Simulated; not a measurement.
# Thermal expansion of TiC

TiC in the cubic space group Fm3̄m, a = 4.261 Å. Computed with LDA phonons from the program in the quasi-harmonic approximation.

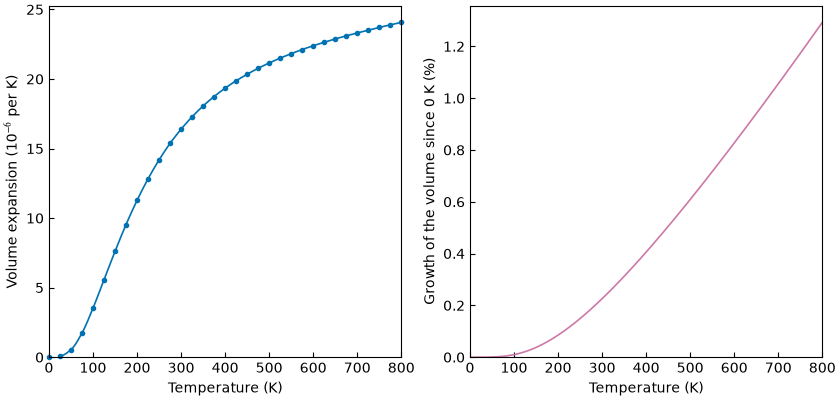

At 300 K the volume grows by 16.4 × 10⁻⁶ per kelvin, which is 5.5 × 10⁻⁶ for a length. From 0 to 800 K the volume grows by 1.29 % in all. The quasi-harmonic approximation behind this lets the phonons depend on the volume and on nothing else, which fails near melting.

Run time: 1.7 min on 8 threads of Arm Neoverse V2, shared host (DFPT phonons, LDA, TiC, 2 atoms, k-mesh 16×16×16, cutoff 420 eV, q-mesh 4×4×4).
